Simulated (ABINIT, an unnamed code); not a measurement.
# How the form of the self-energy moves the gap of Cu2O (Cuprite)

How much does the gap of Cu2O (Cuprite) depend on the approximation to the self-energy?

Program: ABINIT 10.8.3. Level of theory: LDA and many-body steps on it, plane waves. Results are calculated unless marked as measured.

The database entry behind the starting cell differs from later determinations by our own check (0.1 to 0.3 % short, probably kX units), so it need not match the best structure at ambient conditions.

In doubt: a PseudoDojo file used here is known to give poor structures and forces, which bears on pressures, cells, forces and phonons.

**1. The structure**

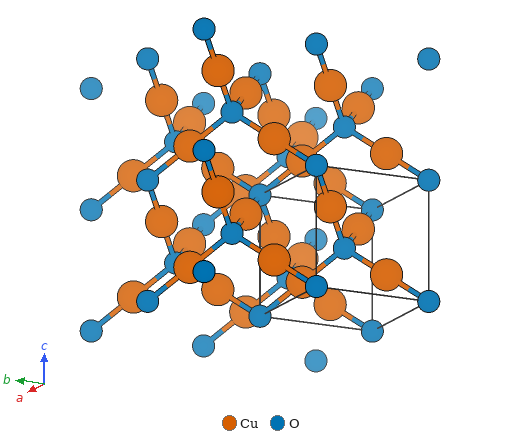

The starting structure, seen from a free direction (copper orange, oxygen blue). 2×2×2 cells are drawn. Bonds to atoms that aren't drawn are left out. Some periodic images of atoms are drawn too.

The cell and positions come from the Crystallography Open Database and are kept as given unless a step says otherwise.

**2. Empty states on the mesh, 4×4×4 mesh, 437 bands**

This step: ABINIT 10.8.3; DFT, LDA, plane waves, norm-conserving pseudopotentials.

The sums over transitions need many empty states on a uniform mesh; this step solves for them.

Input file run.abi:

```
acell 3*1.0 Angstrom
rprim 
  4.260000000000 0.000000000000 0.000000000000
  0.000000000000 4.260000000000 0.000000000000
  0.000000000000 0.000000000000 4.260000000000
ntypat 2
znucl 29 8
natom 6
typat 1 1 1 1 2 2
xred 
  0.250000000000 0.250000000000 0.250000000000
  0.250000000000 0.750000000000 0.750000000000
  0.750000000000 0.750000000000 0.250000000000
  0.750000000000 0.250000000000 0.750000000000
  0.000000000000 0.000000000000 0.000000000000
  0.500000000000 0.500000000000 0.500000000000
pp_dirpath "pseudos"
pseudos "Cu.upf, O.upf"
ecut 38
ngkpt 4 4 4
nshiftk 1
shiftk 0 0 0
kptopt 1
chksymbreak 0
iscf -2
irdden 1
istwfk *1
nband 437
nbdbuf 38
tolwfr 1e-09
nstep 60
prtvol 0
indata_prefix "in"
outdata_prefix "out"
tmpdata_prefix "tmp"
```

Run with:

```sh
$ OMP_NUM_THREADS=1 mpirun -n 16 abinit run.abi > log
```

Numbers of over 12 decimals in the logs are rounded to 6 here.

The program printed:

```text
.Version 10.8.3 of ABINIT. v10.8.2 released Aug 2026.

 Symmetries : space group Pn -3 m (#224); Bravais cP (primitive cubic)
[... echo of the input left out ...]
== DATASET  1 ==================================================================
-   mpi_nproc: 16, omp_nthreads: 1 (-1 if OMP is not activated)
-    --> not optimal distribution: autoparal keyword recommended in input file <--

--- !DatasetInfo
iteration_state: {dtset: 1, }
dimensions: {natom: 6, nkpt: 10, mband: 437, nsppol: 1, nspinor: 1, nspden: 1, mpw: 5904, }
cutoff_energies: {ecut:  38.0, pawecutdg:  -1.0, }
[...]
5.91735    5.92447    5.92447    5.92448    5.92698    5.92702    5.94193    5.94194
   5.94195    5.94196    5.94197    5.94218    5.96728    5.96737    5.96912    5.97821
   5.97873    5.99000    5.99178    6.00097    6.00956
 prteigrs : prtvol=0 or 1, do not print more k-points.

== END DATASET(S) ==============================================================
================================================================================

 -outvars: echo values of variables after computation  --------
            nband         437
             nkpt          10
          spgroup         224
 [... the other variables as echoed above ...]

 Calculation completed.
```

Elapsed: 5.5 min, on 16 MPI ranks of Arm Neoverse N1, shared host; peak memory 1.5 GiB.

Numbers from this step:

```
gap                                                           : 0.5080 eV
k of the valence top                                          : 0, 0, 0
k of the conduction bottom                                    : 0, 0, 0
least direct gap                                              : 0.5080 eV
k points computed                                             : 10
lowest point of the top converged band, above the valence top : 149.0471 eV
```

On this mesh the gap is 0.508 eV.

The density comes from a self-consistent run that is not shown.

**3. Screening, 4×4×4 mesh, 188 bands, screening to 141.5 eV**

The RPA dielectric matrix is built and inverted for each q.

This step: RPA screening on LDA, plane waves, norm-conserving pseudopotentials.

run.abi: that of step 2 with these lines changed.

```diff
@@ -24,10 +24,11 @@
 chksymbreak 0
-iscf -2
-irdden 1
 istwfk *1
-nband 437
-nbdbuf 38
-tolwfr 1e-09
-nstep 60
-prtvol 0
+occopt 1
+irdwfk 1
+optdriver 3
+nband 188
+ecuteps 5.2
+inclvkb 2
+awtr 1
+symchi 1
 indata_prefix "in"
```

The program printed:

```text
.Version 10.8.3 of ABINIT. v10.8.2 released Aug 2026.

 Symmetries : space group Pn -3 m (#224); Bravais cP (primitive cubic)
[... echo of the input left out ...]
== DATASET  1 ==================================================================
-   mpi_nproc: 16, omp_nthreads: 1 (-1 if OMP is not activated)

--- !DatasetInfo
iteration_state: {dtset: 1, }
dimensions: {natom: 6, nkpt: 10, mband: 188, nsppol: 1, nspinor: 1, nspden: 1, mpw: 5904, }
cutoff_energies: {ecut:  38.0, pawecutdg:  -1.0, }
electrons: {nelect:   8.80000000E+01, charge:   0.00000000E+00, occopt:   1.00000000E+00, tsmear:   1.00000000E-02, }

 SCREENING: Calculation of the susceptibility and dielectric matrices

 Based on a program developped by R.W. Godby, V. Olevano, G. Onida, and L. Reining.
 Incorporated in ABINIT by V. Olevano, G.-M. Rignanese, and M. Torrent.
.Using double precision arithmetic ; gwpc =  8

[... cell and pseudopotentials left out ...]
--------------------------------------------------------------------------------

 ==== K-mesh for the wavefunctions ====
 Number of points in the irreducible wedge :    10
[... list of points left out ...]
 Together with 48 symmetry operations and time-reversal symmetry
 yields    64 points in the full Brillouin Zone.

 ==== Q-mesh for the screening function ====
 Number of points in the irreducible wedge :    10
[... list of points left out ...]
 Together with 48 symmetry operations and time-reversal symmetry
 yields    64 points in the full Brillouin Zone.

 setmesh: FFT mesh size selected  =    32x   32x   32
          total number of points  =        32768

 vcoul_init : cutoff-mode = AUXILIARY_FUNCTION
 q-points for optical limit:   1
     1)      0.000010    0.000020    0.000030

- screening: taking advantage of time-reversal symmetry
- Maximum band index for partially occupied states nbvw = 44
- Remaining bands to be divided among processors   nbcw = 144
- Number of bands treated by each node ~9

 Number of electrons calculated from density =   88.0000; Expected =   88.0000
 average of density, n =  0.168678
 r_s =    1.1228
 omega_plasma =   39.6172 [eV]

 calculating chi0 at frequencies [eV] :
  1    0.000000E+00    0.000000E+00
  2    0.000000E+00    3.961724E+01

--------------------------------------------------------------------------------
  q-point number  1        q = ( 0.000000, 0.000000, 0.000000) [r.l.u.]
--------------------------------------------------------------------------------
[... chi0 elements left out ...]
 For q-point:  0.000010 0.000020 0.000030
  dielectric constant =  11.4050
  dielectric constant without local fields =  12.0854

  Average fulfillment of the sum rule on Im[epsilon] for q-point    1 :     39.80  [%]
[... wings left out ...]
  q-point number  2        q = ( 0.250000, 0.000000, 0.000000) [r.l.u.]
--------------------------------------------------------------------------------
[... chi0 elements left out ...]
  Average fulfillment of the sum rule on Im[epsilon] for q-point    2 :     47.44  [%]

 [... 8 further q-points ...]
```

It took 5.1 min on 16 MPI ranks; peak memory 7.1 GiB.

This step gave:

| Property | Result |
| --- | --- |
| ε∞ with local fields, on this mesh, along the program's q direction | 11.40 |
| the same without local fields | 12.09 |
| plasma frequency | 39.62 eV |
| plane waves in the screening matrix | 305 |

Local fields lower ε∞ by 6 %.

**4. G0W0, Godby-Needs plasmon pole**

The self-energy is evaluated for the states that the input lists, and the levels follow from it, in one-shot runs by the linearised quasiparticle equation.

This step: G0W0 on LDA, plane waves, norm-conserving pseudopotentials.

run.abi: that of step 3 with these lines changed.

```diff
@@ -27,8 +27,15 @@
 irdwfk 1
-optdriver 3
+optdriver 4
 nband 188
+gwcalctyp 0
+ecutsigx 38
+symsigma 1
+nkptgw 1
+kptgw 
+  0.0000000000 0.0000000000 0.0000000000
+bdgw 
+  42 47
 ecuteps 5.2
-inclvkb 2
-awtr 1
-symchi 1
+irdscr 1
+ppmodel 1
 indata_prefix "in"
```

The program printed:

```text
.Version 10.8.3 of ABINIT. v10.8.2 released Aug 2026.

 Symmetries : space group Pn -3 m (#224); Bravais cP (primitive cubic)
[... echo of the input left out ...]
== DATASET  1 ==================================================================
-   mpi_nproc: 16, omp_nthreads: 1 (-1 if OMP is not activated)

--- !DatasetInfo
iteration_state: {dtset: 1, }
dimensions: {natom: 6, nkpt: 10, mband: 188, nsppol: 1, nspinor: 1, nspden: 1, mpw: 5904, }
cutoff_energies: {ecut:  38.0, pawecutdg:  -1.0, }
electrons: {nelect:   8.80000000E+01, charge:   0.00000000E+00, occopt:   1.00000000E+00, tsmear:   1.00000000E-02, }

 SIGMA: Calculation of the GW corrections

 Based on a program developped by R.W. Godby, V. Olevano, G. Onida, and L. Reining.
 Incorporated in ABINIT by V. Olevano, G.-M. Rignanese, and M. Torrent.
.Using double precision arithmetic ; gwpc =  8

[... cell and pseudopotentials left out ...]
--------------------------------------------------------------------------------

 ==== K-mesh for the wavefunctions ====
 Number of points in the irreducible wedge :    10
[... list of points left out ...]
 Together with 48 symmetry operations and time-reversal symmetry
 yields    64 points in the full Brillouin Zone.

 ==== Q-mesh for screening function ====
 Number of points in the irreducible wedge :    10
[... list of points left out ...]
 Together with 48 symmetry operations and time-reversal symmetry
 yields    64 points in the full Brillouin Zone.

 vcoul_init : cutoff-mode = AUXILIARY_FUNCTION
 q-points for optical limit:   1
     1)      0.000010    0.000020    0.000030
 setmesh: FFT mesh size selected  =    48x   48x   48
          total number of points  =       110592

 Number of electrons calculated from density =   88.0000; Expected =   88.0000
 average of density, n =  0.168678
 r_s =    1.1228
 omega_plasma =   39.6172 [eV]

 === KS Band Gaps ===
  >>>> For spin  1
   Minimum direct gap =   0.5079 [eV], located at k-point      :   0.0000  0.0000  0.0000
   Fundamental gap    =   0.5079 [eV], Top of valence bands at :   0.0000  0.0000  0.0000
                                       Bottom of conduction at :   0.0000  0.0000  0.0000
 SIGMA fundamental parameters:
 PLASMON POLE MODEL  1
 number of plane-waves for SigmaX                 5743
 number of plane-waves for SigmaC and W            305
 number of plane-waves for wavefunctions          5743
 number of bands                                   188
 number of independent spin polarizations            1
 number of spinorial components                      1
 number of k-points in IBZ                          10
 number of q-points in IBZ                          10
 number of symmetry operations                      48
 number of k-points in BZ                           64
 number of q-points in BZ                           64
 number of frequencies for dSigma/dE                 9
 frequency step for dSigma/dE [eV]                0.25
 number of omega for Sigma on real axis              0
 max omega for Sigma on real axis  [eV]           0.00
 zcut for avoiding poles [eV]                     0.10

 EPSILON^-1 parameters (SCR file):
 dimension of the eps^-1 matrix on file            305
 dimension of the eps^-1 matrix used               305
 number of plane-waves for wavefunctions          5743
 number of bands                                   188
 number of q-points in IBZ                          10
 number of frequencies                               2
 number of real frequencies                          1
 number of imag frequencies                          1

 matrix elements of self-energy operator (all in [eV])

 Perturbative Calculation

--- !SelfEnergy_ee
iteration_state: {dtset: 1, }
kpoint     : [   0.000,    0.000,    0.000, ]
spin       : 1
KS_gap     :    0.508
QP_gap     :    1.378
Delta_QP_KS:    0.870
data: !SigmaeeData |
     Band     E0 <VxcDFT>   SigX SigC(E0)      Z dSigC/dE  Sig(E)    E-E0       E
       42   5.725 -29.288 -35.274   6.079   0.753  -0.329 -29.218   0.070   5.795
       43   5.725 -29.288 -35.274   6.079   0.753  -0.329 -29.218   0.070   5.795
       44   5.725 -29.288 -35.274   6.079   0.753  -0.329 -29.218   0.070   5.795
       45   6.232 -27.936 -25.506  -1.194   0.760  -0.315 -26.996   0.940   7.173
       46   6.919 -10.402  -6.506  -3.550   0.823  -0.215 -10.117   0.285   7.204
       47   6.919 -10.402  -6.506  -3.550   0.823  -0.215 -10.117   0.285   7.204

== END DATASET(S) ==============================================================
================================================================================

 -outvars: echo values of variables after computation  --------
           etotal      0.0000000000E+00
            nband         188
             nkpt          10
          spgroup         224
 [... the other variables as echoed above ...]

 Calculation completed.
```

It took 12 s on 16 MPI ranks; peak memory 3.6 GiB.

Numbers from this step:

| Item | Value |
| --- | --- |
| G0W0 gap on the points computed | 1.378 eV |
| starting gap on the mesh | 0.5080 eV |
| k of the valence top | 0, 0, 0 |
| k of the conduction bottom | 0, 0, 0 |
| Z at the valence top | 0.753 |
| Z at the conduction bottom | 0.76 |
| least direct G0W0 gap on the computed points | 1.378 eV |

The gap on the mesh goes from 0.51 eV to 1.38 eV, a correction of +0.87 eV.

**5. G0W0, Engel-Farid plasmon pole**

run.abi: that of step 4 with these lines changed.

```diff
@@ -39,3 +39,3 @@
 irdscr 1
-ppmodel 1
+ppmodel 4
 indata_prefix "in"
```

The program printed:

```text
.Version 10.8.3 of ABINIT. v10.8.2 released Aug 2026.

 Symmetries : space group Pn -3 m (#224); Bravais cP (primitive cubic)
[... echo of the input left out ...]
== DATASET  1 ==================================================================
-   mpi_nproc: 16, omp_nthreads: 1 (-1 if OMP is not activated)

--- !DatasetInfo
iteration_state: {dtset: 1, }
dimensions: {natom: 6, nkpt: 10, mband: 188, nsppol: 1, nspinor: 1, nspden: 1, mpw: 5904, }
cutoff_energies: {ecut:  38.0, pawecutdg:  -1.0, }
electrons: {nelect:   8.80000000E+01, charge:   0.00000000E+00, occopt:   1.00000000E+00, tsmear:   1.00000000E-02, }

 SIGMA: Calculation of the GW corrections

 Based on a program developped by R.W. Godby, V. Olevano, G. Onida, and L. Reining.
 Incorporated in ABINIT by V. Olevano, G.-M. Rignanese, and M. Torrent.
.Using double precision arithmetic ; gwpc =  8

[... cell and pseudopotentials left out ...]
--------------------------------------------------------------------------------

 ==== K-mesh for the wavefunctions ====
 Number of points in the irreducible wedge :    10
[... list of points left out ...]
 Together with 48 symmetry operations and time-reversal symmetry
 yields    64 points in the full Brillouin Zone.

 ==== Q-mesh for screening function ====
 Number of points in the irreducible wedge :    10
[... list of points left out ...]
 Together with 48 symmetry operations and time-reversal symmetry
 yields    64 points in the full Brillouin Zone.

 vcoul_init : cutoff-mode = AUXILIARY_FUNCTION
 q-points for optical limit:   1
     1)      0.000010    0.000020    0.000030
 setmesh: FFT mesh size selected  =    48x   48x   48
          total number of points  =       110592

 Number of electrons calculated from density =   88.0000; Expected =   88.0000
[...]
number of k-points in BZ                           64
 number of q-points in BZ                           64
 number of frequencies for dSigma/dE                 9
 frequency step for dSigma/dE [eV]                0.25
 number of omega for Sigma on real axis              0
 max omega for Sigma on real axis  [eV]           0.00
 zcut for avoiding poles [eV]                     0.10

 EPSILON^-1 parameters (SCR file):
 dimension of the eps^-1 matrix on file            305
 dimension of the eps^-1 matrix used               305
 number of plane-waves for wavefunctions          5743
 number of bands                                   188
 number of q-points in IBZ                          10
 number of frequencies                               2
 number of real frequencies                          1
 number of imag frequencies                          1

 matrix elements of self-energy operator (all in [eV])

 Perturbative Calculation

--- !SelfEnergy_ee
iteration_state: {dtset: 1, }
kpoint     : [   0.000,    0.000,    0.000, ]
spin       : 1
KS_gap     :    0.508
QP_gap     :    1.411
Delta_QP_KS:    0.903
data: !SigmaeeData |
     Band     E0 <VxcDFT>   SigX SigC(E0)      Z dSigC/dE  Sig(E)    E-E0       E
       42   5.725 -29.288 -35.274   6.083   0.771  -0.297 -29.214   0.075   5.799
       43   5.725 -29.288 -35.274   6.083   0.771  -0.297 -29.214   0.075   5.799
       44   5.725 -29.288 -35.274   6.083   0.771  -0.297 -29.214   0.075   5.799
       45   6.232 -27.936 -25.506  -1.178   0.780  -0.282 -26.958   0.978   7.210
       46   6.919 -10.402  -6.506  -3.757   0.839  -0.192 -10.285   0.117   7.035
       47   6.919 -10.402  -6.506  -3.757   0.839  -0.192 -10.285   0.117   7.035

== END DATASET(S) ==============================================================
================================================================================

 -outvars: echo values of variables after computation  --------
           etotal      0.0000000000E+00
            nband         188
             nkpt          10
          spgroup         224
 [... the other variables as echoed above ...]

 Calculation completed.
```

Wall time 18 s (16 MPI ranks); peak memory 3.2 GiB; 4.7 min of CPU time.

This step gave:

```
G0W0 gap on the points computed              : 1.236 eV
starting gap on the mesh                     : 0.5080 eV
k of the valence top                         : 0, 0, 0
k of the conduction bottom                   : 0, 0, 0
Z at the valence top                         : 0.771
Z at the conduction bottom                   : 0.839
least direct G0W0 gap on the computed points : 1.236 eV
```

Against G0W0 in ABINIT (4×4×4 mesh, 188 bands, screening to 141.5 eV, Godby-Needs plasmon pole), the gap moves by −0.142 eV.

**6. G0W0, von der Linden-Horsch plasmon pole**

run.abi: that of step 5 with these lines changed.

```diff
@@ -39,3 +39,3 @@
 irdscr 1
-ppmodel 4
+ppmodel 3
 indata_prefix "in"
```

The program printed:

```text
.Version 10.8.3 of ABINIT. v10.8.2 released Aug 2026.

 Symmetries : space group Pn -3 m (#224); Bravais cP (primitive cubic)
[... echo of the input left out ...]
== DATASET  1 ==================================================================
-   mpi_nproc: 16, omp_nthreads: 1 (-1 if OMP is not activated)

--- !DatasetInfo
iteration_state: {dtset: 1, }
dimensions: {natom: 6, nkpt: 10, mband: 188, nsppol: 1, nspinor: 1, nspden: 1, mpw: 5904, }
cutoff_energies: {ecut:  38.0, pawecutdg:  -1.0, }
[...]
45   6.232 -27.936 -25.506  -1.262   0.868  -0.152 -26.922   1.015   7.247
       46   6.919 -10.402  -6.506  -4.267   0.906  -0.104 -10.738  -0.336   6.582
       47   6.919 -10.402  -6.506  -4.267   0.906  -0.104 -10.738  -0.336   6.582

== END DATASET(S) ==============================================================
================================================================================

 -outvars: echo values of variables after computation  --------
           etotal      0.0000000000E+00
            nband         188
             nkpt          10
          spgroup         224
 [... the other variables as echoed above ...]

 Calculation completed.
```

It took 21 s on 16 MPI ranks; peak memory 3.2 GiB; 5.4 min of CPU time.

Numbers from this step:

* G0W0 gap on the points computed: 0.827 eV
* starting gap on the mesh: 0.5080 eV
* k of the valence top: 0, 0, 0
* k of the conduction bottom: 0, 0, 0
* least direct G0W0 gap on the computed points: 0.827 eV

Against G0W0 in ABINIT (4×4×4 mesh, 188 bands, screening to 141.5 eV, Godby-Needs plasmon pole), the gap moves by −0.551 eV.

(Continued in part 2 of 2.)

[Paths, hosts, dates, memory and timing lines, banners, echoed tables and standing remarks are left out of the program output.]

[Logs are printed without paths, hosts, clocks, repeated set-up lines and the standing remarks that a program may print on its own settings, such as how far it seeks lower states.]

[Runs of the session that timed out or met a known fault of the program may be left out.]

[Hosts, paths, dates, database ids (printed as entryN), source tags and the programs' standing remarks are cut or masked in the printed files.]

[G0W0 gaps are taken among the corrected bands and points alone; a level outside them can change the order at an edge.]

[Where the unnamed code stands beside ABINIT at settings called matched, ABINIT's density can come from a denser mesh and the files from another edition; pairs whose starting gaps differed by over 0.03 eV were left out, so agreement reads better than it is.]
